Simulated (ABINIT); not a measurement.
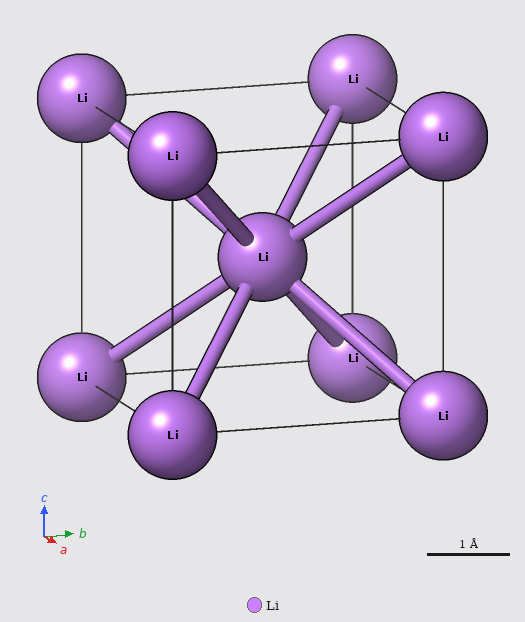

**Figure 1.** The structure as given in the input (ball-and-stick view of the cell 2 times as large as that of the calculation, set on its symmetry axes, seen slightly off an axis). An atom can appear more than once, as a periodic image.

**Li: band-structure run (part 1 of 3)**

System: Li (Im-3m, 1 atom in the cell).
Method: Kohn-Sham DFT of a periodic cell, r2SCAN, SG15 NC PBE v1.2, no spin polarisation (ABINIT 10.8.3).

The structure derives from an entry of the Crystallography Open Database.

**Input**
```
# Datasets: ground state, then fixed potential
ndtset 2

# Pseudopotentials
pp_dirpath "./"
pseudos "Li_ONCV_PBE-1.2.upf"

# Structure
acell 3*1.0
rprim
    -3.3158079446     3.3158079446     3.3158079446
     3.3158079446    -3.3158079446     3.3158079446
     3.3158079446     3.3158079446    -3.3158079446
ntypat 1
znucl 3
natom 1
typat 1
xred
     0.0000000000     0.0000000000     0.0000000000

# Plane-wave basis
ecut 979.609905 eV

# Exchange and correlation
ixc -497498
usekden 1

# Bands and occupations
occopt 3
tsmear 0.05 eV

# SCF cycle
nstep 100

# Output
iomode 3
prtwf 0
prteig 0
prtebands 0
enunit 1
prtden1 1
prtkden1 1

# Dataset 1
kptopt1 1
ngkpt1 11 11 11
nshiftk1 1
shiftk1 0.0 0.0 0.0
nband1 6
tolvrs1 1.0e-9

# Dataset 2: bands along G-H-N-G-P-H
iscf2 -2
getden2 1
getkden2 1
nband2 12
nbdbuf2 4
tolwfr2 1.0e-11
kptopt2 -5
ndivsm2 5
prteig2 1
prtvol2 -3
kptbounds2
     0.0000000000     0.0000000000     0.0000000000
     0.5000000000    -0.5000000000     0.5000000000
     0.0000000000     0.0000000000     0.5000000000
     0.0000000000     0.0000000000     0.0000000000
     0.2500000000     0.2500000000     0.2500000000
     0.5000000000    -0.5000000000     0.5000000000
```

Run on 4 threads of Arm Neoverse V2, 24 GiB of memory available, shared host.

Run as:
```bash
mpirun --bind-to none -np 4 abinit run.abi > log 2>&1
```

**Output**
```
.Version 10.8.3 of ABINIT
 DATASET    1 : space group Im -3 m (#229); Bravais cI (body-center cubic)
================================================================================
 Values of the parameters that define the memory need for DATASET  1.
     intxc =       0    ionmov =       0      iscf =       7    lmnmax =       4
     lnmax =       4     mgfft =      32  mpssoang =       2    mqgrid =    3001
     natom =       1  nloc_mem =       1    nspden =       1   nspinor =       1
    nsppol =       1      nsym =      48    n1xccc =       0    ntypat =       1
    occopt =       3   xclevel =       2
       mpw =        1520          nfft =       32768          nkpt =          56
================================================================================
================================================================================

 DATASET    2 : space group Im -3 m (#229); Bravais cI (body-center cubic)
================================================================================
 Values of the parameters that define the memory need for DATASET  2.
     intxc =       0    ionmov =       0      iscf =      -2    lmnmax =       4
     lnmax =       4     mgfft =      32  mpssoang =       2    mqgrid =    3001
     natom =       1  nloc_mem =       1    nspden =       1   nspinor =       1
    nsppol =       1      nsym =      48    n1xccc =       0    ntypat =       1
    occopt =       3   xclevel =       2
       mpw =        1526          nfft =       32768          nkpt =          30
================================================================================
================================================================================

--------------------------------------------------------------------------------
------------- Echo of variables that govern the present computation ------------
--------------------------------------------------------------------------------
 -outvars: echo values of preprocessed input variables --------
            acell      1.0000000000E+00  1.0000000000E+00  1.0000000000E+00 Bohr
              amu      6.94100000E+00
             ecut      3.60000000E+01 Hartree
           enunit           1
           getden1          0
           getden2          1
          getkden1          0
          getkden2          1
             iscf1          7
             iscf2         -2
              ixc     -497498
           jdtset        1    2
           kptopt1          1
           kptopt2         -5
         kptrlatt       11    0    0      0   11    0      0    0   11
          kptrlen1     6.31746261E+01
          kptrlen2     3.00000000E+01
            natom           1
            nband1          6
            nband2         12
           nbdbuf1          0
           nbdbuf2          4
           ndtset           2
           ndivsm1          0
           ndivsm2          5
            ngfft          32      32      32
             nkpt1         56
             nkpt2         30
            nstep         100
             nsym          48
           ntypat           1
           occopt           3
        prtebands           0
           prteig1          0
           prteig2          1
          prtkden           1
           prtvol1          0
           prtvol2         -3
            prtwf           0
            rprim     -3.3158079446E+00  3.3158079446E+00  3.3158079446E+00
                       3.3158079446E+00 -3.3158079446E+00  3.3158079446E+00
                       3.3158079446E+00  3.3158079446E+00 -3.3158079446E+00
           shiftk1     0.00000000E+00  0.00000000E+00  0.00000000E+00
           shiftk2     5.00000000E-01  5.00000000E-01  5.00000000E-01
          spgroup         229
           tolvrs1     1.00000000E-09
           tolvrs2     0.00000000E+00
           tolwfr1     0.00000000E+00
           tolwfr2     1.00000000E-11
           tsmear      1.83746611E-03 Hartree
            typat      1
          usekden           1
            znucl        3.00000

================================================================================

 chkinp: Checking input parameters for consistency, jdtset=   1.

 chkinp: Checking input parameters for consistency, jdtset=   2.

================================================================================
== DATASET  1 ==================================================================

--- !DatasetInfo
iteration_state: {dtset: 1, }
dimensions: {natom: 1, nkpt: 56, mband: 6, nsppol: 1, nspinor: 1, nspden: 1, mpw: 1520, }
cutoff_energies: {ecut:  36.0, pawecutdg:  -1.0, }
electrons: {nelect:   3.00000000E+00, charge:   0.00000000E+00, occopt:   3.00000000E+00, tsmear:   1.83746611E-03, }
meta: {optdriver: 0, ionmov: 0, optcell: 0, iscf: 7, paral_kgb: 0, }
...

 Real(R)+Recip(G) space primitive vectors, cartesian coordinates (Bohr,Bohr^-1):
 R(1)= -3.3158079  3.3158079  3.3158079  G(1)=  0.0000000  0.1507928  0.1507928
 R(2)=  3.3158079 -3.3158079  3.3158079  G(2)=  0.1507928  0.0000000  0.1507928
 R(3)=  3.3158079  3.3158079 -3.3158079  G(3)=  0.1507928  0.1507928  0.0000000
 Unit cell volume ucvol=  1.4582369E+02 bohr^3
 Angles (23,13,12)=  1.09471221E+02  1.09471221E+02  1.09471221E+02 degrees

 getcut: wavevector=  0.0000  0.0000  0.0000  ngfft=  32  32  32
         ecut(hartree)=     36.000   => boxcut(ratio)=   2.06494

--- Pseudopotential description ------------------------------------------------
- pspini: atom type   1  psp file is ./Li_ONCV_PBE-1.2.upf
12 -101130 1 -1 602                           pspcod,pspxc,lmax,lloc,mmax
     nproj     2     2

   6.55493682E+00                                ecore*ucvol(ha*bohr**3)
--------------------------------------------------------------------------------

================================================================================

--- !BeginCycle
iteration_state: {dtset: 1, }
solver: {iscf: 7, nstep: 100, nline: 4, wfoptalg: 0, }
tolerances: {tolvrs: 1.00E-09, }
...

     iter   Etot(hartree)      deltaE(h)  residm     vres2
 ETOT  1  -7.1375993652410    -7.138E+00 2.614E-02 1.920E+02
 ETOT  2  -7.1411098227634    -3.510E-03 3.841E-03 1.350E+01
 ETOT  3  -7.1411787437383    -6.892E-05 2.469E-04 7.173E-01
 ETOT  4  -7.1411865680940    -7.824E-06 7.390E-04 2.943E-02
 ETOT  5  -7.1411869468274    -3.787E-07 3.018E-05 1.015E-03
 ETOT  6  -7.1411869594827    -1.266E-08 1.599E-04 1.366E-06
 ETOT  7  -7.1411869595878    -1.051E-10 3.232E-06 1.270E-07
 ETOT  8  -7.1411869595881    -3.011E-13 1.876E-05 1.983E-09
 ETOT  9  -7.1411869595879     2.141E-13 3.883E-07 8.686E-12

 At SCF step    9       vres2   =  8.69E-12 < tolvrs=  1.00E-09 =>converged.

Result for kinetic energy density :

--------------------------------------------------------------------------------
 Total kinetic energy density [Ha/Bohr^3]
)     Maximum=    1.6668E+00  at reduced coord.    0.0625    0.9688    0.9688
)     Minimum=    6.0793E-04  at reduced coord.    0.7500    0.5000    0.2500
   Integrated=    4.9023E+00
--------------------------------------------------------------------------------

 Cartesian components of stress tensor (hartree/bohr^3)
  sigma(1 1)=  5.60129226E-06  sigma(3 2)=  0.00000000E+00
  sigma(2 2)=  5.60129226E-06  sigma(3 1)=  0.00000000E+00
  sigma(3 3)=  5.60129226E-06  sigma(2 1)=  0.00000000E+00

--- !ResultsGS
iteration_state: {dtset: 1, }
comment   : Summary of ground state results
lattice_vectors:
- [ -3.3158079,   3.3158079,   3.3158079, ]
- [  3.3158079,  -3.3158079,   3.3158079, ]
- [  3.3158079,   3.3158079,  -3.3158079, ]
lattice_lengths: [   5.74315,    5.74315,    5.74315, ]
lattice_angles: [109.471, 109.471, 109.471, ] # degrees, (23, 13, 12)
lattice_volume:   1.4582369E+02
convergence: {deltae:  2.141E-13, res2:  8.686E-12, residm:  3.883E-07, diffor: null, }
etotal    :  -7.14118696E+00
entropy   :   0.00000000E+00
fermie    :   1.66521506E-02
cartesian_stress_tensor: # hartree/bohr^3
- [  5.60129226E-06,   0.00000000E+00,   0.00000000E+00, ]
- [  0.00000000E+00,   5.60129226E-06,   0.00000000E+00, ]
- [  0.00000000E+00,   0.00000000E+00,   5.60129226E-06, ]
pressure_GPa:  -1.6480E-01
xred      :
- [  0.0000E+00,   0.0000E+00,   0.0000E+00, Li]
cartesian_forces: # hartree/bohr
- [ -0.00000000E+00,  -0.00000000E+00,  -0.00000000E+00, ]
force_length_stats: {min:   0.00000000E+00, max:   0.00000000E+00, mean:   0.00000000E+00, }
...

 Integrated electronic density in atomic spheres:
 ------------------------------------------------
 Atom  Sphere_radius  Integrated_density
    1        2.00000          2.16778203
================================================================================

 ----iterations are completed or convergence reached----

 Mean square residual over all n,k,spin=   22.750E-10; max=  38.826E-08
 reduced coordinates (array xred) for    1 atoms
       0.000000000000      0.000000000000      0.000000000000
 rms dE/dt=  0.0000E+00; max dE/dt=  0.0000E+00; dE/dt below (all hartree)
    1       0.000000000000      0.000000000000      0.000000000000

 cartesian coordinates (angstrom) at end:
    1      0.00000000000000     0.00000000000000     0.00000000000000

 cartesian forces (hartree/bohr) at end:
    1     -0.00000000000000    -0.00000000000000    -0.00000000000000
 frms,max,avg= 0.0000000E+00 0.0000000E+00   0.000E+00  0.000E+00  0.000E+00 h/b

 cartesian forces (eV/Angstrom) at end:
    1     -0.00000000000000    -0.00000000000000    -0.00000000000000
 frms,max,avg= 0.0000000E+00 0.0000000E+00   0.000E+00  0.000E+00  0.000E+00 e/A
 length scales=  1.000000000000  1.000000000000  1.000000000000 bohr
              =  0.529177210544  0.529177210544  0.529177210544 angstroms
 Fermi (or HOMO) energy (eV) =   0.45313   Average Vxc (eV)=  -7.07648
 Eigenvalues (   eV  ) for nkpt=  56  k points:
 kpt#   1, nband=  6, wtk=  0.00075, kpt=  0.0000  0.0000  0.0000 (reduced coord)
 -47.54666   -3.39401   16.03144   16.03144   16.03144   20.24870
 prteigrs : prtvol=0 or 1, do not print more k-points.

--- !EnergyTerms
iteration_state     : {dtset: 1, }
comment             : Components of total free energy in Hartree
kinetic             :  4.90231561996947E+00
hartree             :  1.73203820886367E+00
xc                  : -1.64185802359815E+00
Ewald energy        : -2.46946608434595E+00
psp_core            :  4.49511094954786E-02
local_psp           : -6.06613973472167E+00
non_local_psp       : -3.64290207508444E+00
internal            : -7.14106097942158E+00
'-kT*entropy'       : -1.25980166348438E-04
total_energy        : -7.14118695958793E+00
total_energy_eV     : -1.94321596612110E+02
band_energy         : -3.53231349764155E+00
...

 Cartesian components of stress tensor (hartree/bohr^3)
  sigma(1 1)=  5.60129226E-06  sigma(3 2)=  0.00000000E+00
  sigma(2 2)=  5.60129226E-06  sigma(3 1)=  0.00000000E+00
  sigma(3 3)=  5.60129226E-06  sigma(2 1)=  0.00000000E+00

-Cartesian components of stress tensor (GPa)         [Pressure= -1.6480E-01 GPa]
- sigma(1 1)=  1.64795708E-01  sigma(3 2)=  0.00000000E+00
- sigma(2 2)=  1.64795708E-01  sigma(3 1)=  0.00000000E+00
- sigma(3 3)=  1.64795708E-01  sigma(2 1)=  0.00000000E+00

================================================================================
== DATASET  2 ==================================================================

--- !DatasetInfo
iteration_state: {dtset: 2, }
dimensions: {natom: 1, nkpt: 30, mband: 12, nsppol: 1, nspinor: 1, nspden: 1, mpw: 1526, }
cutoff_energies: {ecut:  36.0, pawecutdg:  -1.0, }
electrons: {nelect:   3.00000000E+00, charge:   0.00000000E+00, occopt:   3.00000000E+00, tsmear:   1.83746611E-03, }
meta: {optdriver: 0, ionmov: 0, optcell: 0, iscf: -2, paral_kgb: 0, }
...

 mkfilename : getden/=0, take file _DEN from output of DATASET   1.

 mkfilename : getkden/=0, take file _KDEN from output of DATASET   1.

 Real(R)+Recip(G) space primitive vectors, cartesian coordinates (Bohr,Bohr^-1):
 R(1)= -3.3158079  3.3158079  3.3158079  G(1)=  0.0000000  0.1507928  0.1507928
 R(2)=  3.3158079 -3.3158079  3.3158079  G(2)=  0.1507928  0.0000000  0.1507928
 R(3)=  3.3158079  3.3158079 -3.3158079  G(3)=  0.1507928  0.1507928  0.0000000
 Unit cell volume ucvol=  1.4582369E+02 bohr^3
 Angles (23,13,12)=  1.09471221E+02  1.09471221E+02  1.09471221E+02 degrees

 getcut: wavevector=  0.0000  0.0000  0.0000  ngfft=  32  32  32
         ecut(hartree)=     36.000   => boxcut(ratio)=   2.06494
--------------------------------------------------------------------------------
```
